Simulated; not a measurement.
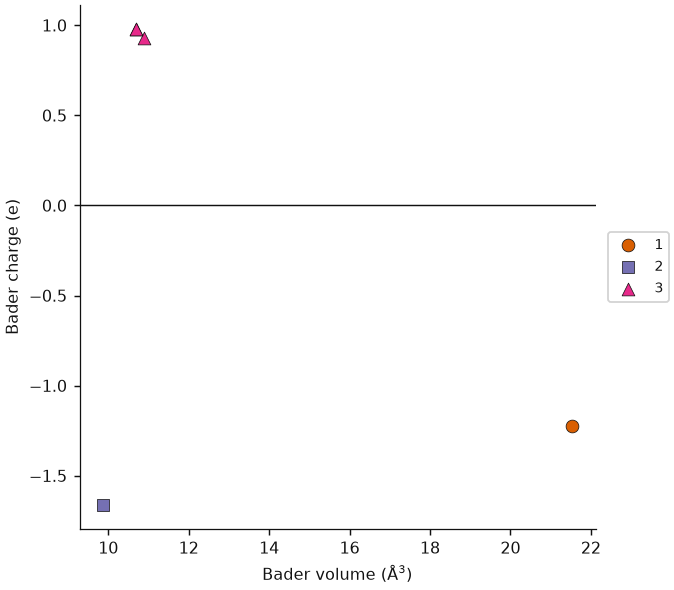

Bader charges of the atoms (positive: electrons lost), against the volumes of their basins.

Structure: Mn3RhN, space group Pm-3m (No. 221), 5 atoms in the cell.

DFT with HSE06, PAW plane waves, spin-polarised, 3×3×3 k mesh, 420 eV cutoff.

> Which number is which element?

1 is Rh; 2 is N; 3 is Mn. The Bader charges are Mn +0.96 e, Rh −1.22 e and N −1.66 e.

This magnetic state lies 10 meV an atom above the lowest one found.

Timing: the run behind this (5 atoms in its input) needed 48 s on 2 threads (processor not recorded). The program was a development build.
